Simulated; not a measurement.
# BCl₃H₃P: single points with varied inputs, part 2 of 2

Gaussian basis; the settings change from run to run. The steps go on from the part before.

### 6 r2SCAN50/STO-3G

Options: a grid of angular degree 11.

in.yaml reads:

```yaml
crystal:
  periodic: [false, false, false]
  atoms:
    - {symbol: P, position_ang: [-0.528712, -0.262046, 0.714583]}
    - {symbol: B, position_ang: [0.619655, 0.279090, -0.818732]}
    - {symbol: Cl, position_ang: [2.307533, 0.291533, -0.129659]}
    - {symbol: Cl, position_ang: [0.331950, -1.014906, -2.070408]}
    - {symbol: Cl, position_ang: [-0.009649, 1.925360, -1.286338]}
    - {symbol: H, position_ang: [-0.484565, 0.591229, 1.829720]}
    - {symbol: H, position_ang: [-0.240715, -1.520519, 1.268622]}
    - {symbol: H, position_ang: [-1.903098, -0.346843, 0.436311]}
basis:
  gaussian: {orbitals: STO-3G, final_grid: {core_spheres: 5, valence_spheres: 4, degree: 11}}
hamiltonian: {xc: {name: r2SCAN50}}
output: {forces: true}
```

Launch:

```bash
$ dft run in.yaml --threads 4 --pin off --events-out ev --progress --plain --max-ram 10444MiB
```

Output:

```text
Functional definition: r2SCAN50
  name "r2SCAN50"
  cite "Bursch, Neugebauer, Ehlert & Grimme, J. Chem. Phys. 156, 134105 (2022) doi:10.1063/5.0086040"
  cite "Furness, Kaplan, Ning, Perdew & Sun, J. Phys. Chem. Lett. 11, 8208 (2020) doi:10.1021/acs.jpclett.0c02405"
  cite "Furness, Kaplan, Ning, Perdew & Sun, J. Phys. Chem. Lett. 11, 9248 (2020) doi:10.1021/acs.jpclett.0c03077"
  parent r2scan
  parameter a = 0.5
  parameter k0 = 0.174
  parameter k1 = 0.065
  parameter a1 = 4.9479
  exchange = (1 - a)*r2scan_x(k0 = k0, k1 = k1, a1 = a1) + a*exact_x
  correlation = r2scan_c
506 factors; integrals over basis functions are off by at most 3.4e-5 eV
mean field evaluation 1: about -47060.8304 eV, gradient 2.7e1 eV
mean field evaluation 2: about -47062.8043 eV, gradient 2.0e1 eV
mean field evaluation 4: about -47064.1337 eV, gradient 3.9e-1 eV
mean field evaluation 8: about -47064.2488 eV, gradient 1.4e-3 eV
mean field -47064.24877425 eV, -1729.5792411600 hartree, gradient 1.9e-5 eV, S^2 0.000000; 0 other end points of the search recorded, 0 dependent functions left out
the calculation of the forces begins
reference -47064.24878254 eV, -1729.5792414648 hartree; 37, 37 occupied and 7, 7 virtual orbitals, 506 factors
Total energy: -47064.24878254 eV, -1729.5792414648 hartree
Atom 0 at    -0.528712    -0.262046     0.714583 Å, force    -0.760341    -0.364067     1.033543 eV/Å
Atom 1 at     0.619655     0.279090    -0.818732 Å, force    -0.149852    -0.062565     0.185370 eV/Å
Atom 2 at     2.307533     0.291533    -0.129659 Å, force     0.451565     0.040706     0.042476 eV/Å
Atom 3 at     0.331950    -1.014906    -2.070408 Å, force     0.016720    -0.245831    -0.384814 eV/Å
Atom 4 at    -0.009649     1.925360    -1.286338 Å, force    -0.056099     0.397421    -0.212646 eV/Å
Atom 5 at    -0.484565     0.591229     1.829720 Å, force    -0.024252    -0.423906    -0.532203 eV/Å
Atom 6 at    -0.240715    -1.520519     1.268622 Å, force    -0.143328     0.614722    -0.256717 eV/Å
Atom 7 at    -1.903098    -0.346843     0.436311 Å, force     0.665587     0.043518     0.124991 eV/Å
Dipole moment:    -0.977346    -0.461250     1.305727 e Å
```

Run time: 0.6 s. Hardware: 4 threads of Arm Neoverse V2, shared host.

Largest force 1.334 eV/Å, dipole 8.14 D.

### 7 B3LYP5/ANO-RCC-VTZP

Set apart from the defaults: high accuracy.

in.yaml: that of step 6 with these lines changed.

```diff
@@ -12,4 +12,4 @@
 basis:
-  gaussian: {orbitals: STO-3G, final_grid: {core_spheres: 5, valence_spheres: 4, degree: 11}}
-hamiltonian: {xc: {name: r2SCAN50}}
-output: {forces: true}
+  gaussian: {orbitals: ANO-RCC-VTZP}
+hamiltonian: {xc: {name: B3LYP5}}
+accuracy: high
```

The command is unchanged.

Output:

```text
Functional definition: B3LYP5
  name "B3LYP5"
  cite "Stephens, Devlin, Chabalowski & Frisch, J. Phys. Chem. 98, 11623 (1994) doi:10.1021/j100096a001"
  cite "Becke, Phys. Rev. A 38, 3098 (1988) doi:10.1103/PhysRevA.38.3098"
  cite "Lee, Yang & Parr, Phys. Rev. B 37, 785 (1988) doi:10.1103/PhysRevB.37.785"
  cite "Vosko, Wilk & Nusair, Can. J. Phys. 58, 1200 (1980) doi:10.1139/p80-159"
  parameter a0 = 0.2
  parameter ax = 0.72
  parameter ac = 0.81
  exchange = (1 - a0 - ax)*slater_x + ax*b88_x + a0*exact_x
  correlation = (1 - ac)*vwn5_c + ac*lyp_c
3825 factors; integrals over basis functions are off by at most 3.6e-9 eV
mean field evaluation 1: about -47719.1038 eV, gradient 1.8e1 eV
mean field evaluation 2: about -47719.0689 eV, gradient 2.0e1 eV
mean field evaluation 4: about -47720.0644 eV, gradient 1.3e0 eV
mean field evaluation 8: about -47720.2203 eV, gradient 1.6e-1 eV
mean field evaluation 16: about -47720.2203 eV, gradient 7.6e-6 eV
mean field -47720.22034550 eV, -1753.6857517702 hartree, gradient 2.6e-8 eV, S^2 0.000000; 0 other end points of the search recorded, 0 dependent functions left out
reference -47720.22039013 eV, -1753.6857534101 hartree; 37, 37 occupied and 171, 171 virtual orbitals, 3825 factors
Total energy: -47720.22039013 eV, -1753.6857534101 hartree
Relativity: scalar
```

Run time: 76 s. Hardware: 4 threads of Arm Neoverse V2, shared host; peak memory 1.5 GiB.

### 8 wPBEh/def2-SVP

Set apart from the defaults: the search for lower states set to full.

in.yaml: that of step 7 with these lines changed.

```diff
@@ -12,4 +12,5 @@
 basis:
-  gaussian: {orbitals: ANO-RCC-VTZP}
-hamiltonian: {xc: {name: B3LYP5}}
-accuracy: high
+  gaussian: {orbitals: def2-SVP}
+hamiltonian: {xc: {name: wPBEh}}
+scf: {lower_state_search: full}
+output: {forces: true}
```

Same command.

Output:

```text
Functional definition: wPBEh
  name "wPBEh"
  cite "Heyd, Scuseria & Ernzerhof, J. Chem. Phys. 118, 8207 (2003) doi:10.1063/1.1564060"
  cite "Krukau, Vydrov, Izmaylov & Scuseria, J. Chem. Phys. 125, 224106 (2006) doi:10.1063/1.2404663"
  cite "Heyd & Scuseria, J. Chem. Phys. 120, 7274 (2004) doi:10.1063/1.1668634"
  cite "Ernzerhof & Perdew, J. Chem. Phys. 109, 3313 (1998) doi:10.1063/1.476928"
  cite "Perdew, Burke & Ernzerhof, Phys. Rev. Lett. 77, 3865 (1996) doi:10.1103/PhysRevLett.77.3865"
  parent pbe
  parameter a = 0.25
  parameter omega = 0.11/bohr
  exchange = wpbe_x - a*pbe_x_sr(omega) + a*exact_x_sr(omega)
  correlation = pbe_c
944 factors; integrals over basis functions are off by at most 1.0e-3 eV
82 factors; integrals over basis functions are off by at most 4.4e-7 eV
mean field evaluation 1: about -47554.4670 eV, gradient 1.4e1 eV
mean field evaluation 2: about -47554.6565 eV, gradient 1.4e1 eV
mean field evaluation 4: about -47555.2049 eV, gradient 2.5e0 eV
mean field evaluation 8: about -47555.2211 eV, gradient 2.4e-2 eV
mean field -47555.22111315 eV, -1747.6221418216 hartree, gradient 3.1e-5 eV, S^2 0.000000; 0 other end points of the search recorded, 0 dependent functions left out
the calculation of the forces begins
reference -47555.22114417 eV, -1747.6221429615 hartree; 37, 37 occupied and 64, 64 virtual orbitals, 944 factors
Total energy: -47555.22114417 eV, -1747.6221429615 hartree
Atom 0 at    -0.528712    -0.262046     0.714583 Å, force     0.080203     0.037362    -0.106604 eV/Å
Atom 1 at     0.619655     0.279090    -0.818732 Å, force     0.086480     0.043414    -0.117146 eV/Å
Atom 2 at     2.307533     0.291533    -0.129659 Å, force     0.103924    -0.001239     0.049269 eV/Å
Atom 3 at     0.331950    -1.014906    -2.070408 Å, force    -0.022141    -0.084637    -0.074928 eV/Å
Atom 4 at    -0.009649     1.925360    -1.286338 Å, force    -0.042983     0.101884    -0.024935 eV/Å
Atom 5 at    -0.484565     0.591229     1.829720 Å, force    -0.013677     0.110307     0.183001 eV/Å
Atom 6 at    -0.240715    -1.520519     1.268622 Å, force     0.020855    -0.185746     0.103763 eV/Å
Atom 7 at    -1.903098    -0.346843     0.436311 Å, force    -0.212660    -0.021345    -0.012418 eV/Å
Dipole moment:    -0.697953    -0.329289     0.932185 e Å
```

It took 1.6 s on 4 threads of Arm Neoverse V2, shared host.

Largest force 0.214 eV/Å, dipole 5.81 D.

### 9 B3LYP/def2-mTZVPP

This run has multiplicity 3, atoms shaken by 0.03 Å, a grid of angular degree 23, a point charge of 1.00 e beside it.

in.yaml reads:

```yaml
crystal:
  periodic: [false, false, false]
  atoms:
    - {symbol: P, position_ang: [-0.551485, -0.233701, 0.749099]}
    - {symbol: B, position_ang: [0.642240, 0.264558, -0.787227]}
    - {symbol: Cl, position_ang: [2.290715, 0.255936, -0.123112]}
    - {symbol: Cl, position_ang: [0.393818, -0.981293, -2.058911]}
    - {symbol: Cl, position_ang: [-0.031628, 1.912009, -1.297987]}
    - {symbol: H, position_ang: [-0.473071, 0.620328, 1.819360]}
    - {symbol: H, position_ang: [-0.292331, -1.525981, 1.283780]}
    - {symbol: H, position_ang: [-1.890365, -0.282943, 0.505604]}
basis:
  gaussian: {orbitals: def2-mTZVPP, final_grid: {core_spheres: 8, valence_spheres: 7, degree: 23}, point_charges: [{charge: 1.00, position_ang: [6.054, 0.422, 0.812]}]}
magnetization: {spin_polarized: true, initial_magnetization: 2}
hamiltonian: {xc: {name: B3LYP}}
```

The command is unchanged.

Output:

```text
Functional definition: B3LYP
  name "B3LYP"
  cite "Stephens, Devlin, Chabalowski & Frisch, J. Phys. Chem. 98, 11623 (1994) doi:10.1021/j100096a001"
  cite "Becke, Phys. Rev. A 38, 3098 (1988) doi:10.1103/PhysRevA.38.3098"
  cite "Lee, Yang & Parr, Phys. Rev. B 37, 785 (1988) doi:10.1103/PhysRevB.37.785"
  cite "Vosko, Wilk & Nusair, Can. J. Phys. 58, 1200 (1980) doi:10.1139/p80-159"
  parameter a0 = 0.2
  parameter ax = 0.72
  parameter ac = 0.81
  exchange = (1 - a0 - ax)*slater_x + ax*b88_x + a0*exact_x
  correlation = (1 - ac)*vwn_rpa_c + ac*lyp_c
1296 factors; integrals over basis functions are off by at most 1.2e-3 eV
mean field evaluation 1: about -47579.1626 eV, gradient 1.8e1 eV
mean field evaluation 2: about -47573.3813 eV, gradient 3.5e1 eV
mean field evaluation 4: about -47581.3713 eV, gradient 2.8e0 eV
mean field evaluation 8: about -47581.4837 eV, gradient 2.6e-1 eV
mean field evaluation 16: about -47581.4871 eV, gradient 5.0e-2 eV
mean field evaluation 32: about -47581.4896 eV, gradient 5.0e-3 eV
mean field evaluation 64: about -47581.4896 eV, gradient 1.5e-5 eV
mean field evaluation 96: about -47580.8759 eV, gradient 5.2e-1 eV
mean field -47581.48958633 eV, -1748.5874904055 hartree, gradient 7.0e-6 eV, S^2 2.003764; 9 other end points of the search recorded, 0 dependent functions left out
reference -47581.48990027 eV, -1748.5875019426 hartree; 38, 36 occupied and 104, 106 virtual orbitals, 1296 factors
Total energy: -47581.48990027 eV, -1748.5875019426 hartree
```

Run time: 15 s. Hardware: 4 threads of Arm Neoverse V2, shared host; peak memory 0.55 GiB.

⟨S²⟩ 2.004.

### 10 All runs side by side

```tsv
level	charge	multiplicity	geometry	functions	energy (eV)	time
B97M-V/x2c-TZVPPall	0	3	relaxed	241	-47706.103	2.4 min
wB97X-V/cc-pVTZ-DK	-1	2	relaxed	208	-47717.119	2.6 min
B97/def2-mTZVPP	0	1	scaled	142	-47579.339	6.5 s
wB97X-V/cc-pVTZ-DK	1	2	shaken	208	-47708.328	51 s
r2SCAN50/STO-3G	0	1	relaxed	44	-47064.249	0.6 s
B3LYP5/ANO-RCC-VTZP	0	1	relaxed	208	-47720.220	76 s
wPBEh/def2-SVP	0	1	relaxed	101	-47555.221	1.6 s
B3LYP/def2-mTZVPP	0	3	shaken, point charge	142	-47581.490	15 s
```

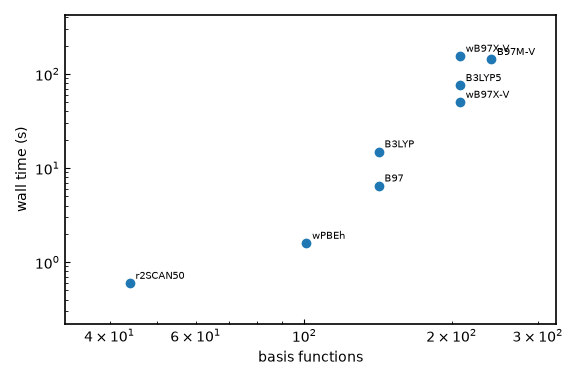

Wall time against the number of basis functions (shared host).

### 11 Summary of results

What follows sums up all 2 parts.

| quantity | value |
| --- | --- |
| runs | 8 |
| quickest | r2SCAN50/STO-3G, 0.6 s |
| slowest | wB97X-V/cc-pVTZ-DK, 2.6 min |
| spread of total energies, same state and geometry | 656.0 eV |
| dipole, same state and geometry | 5.81 to 8.14 D |

**Reading.** Run time spans a factor of 260, from r2SCAN50/STO-3G to wB97X-V/cc-pVTZ-DK. The jobs differ in tasks and options as well as level. Total energies at one charge and spin differ by 656 eV between levels, so only differences within one level mean anything. Some of these runs are scalar-relativistic and others not, which shifts the totals of all-electron atoms past neon by eV; core potentials, where a basis has them, take the core out of the total altogether. At the PBE0-D4/def2-TZVP geometry and in the same state, runs without warnings or point charges leave forces up to 1.33 eV/Å (r2SCAN50/STO-3G), against 2.6 eV/Å where the atoms were moved.
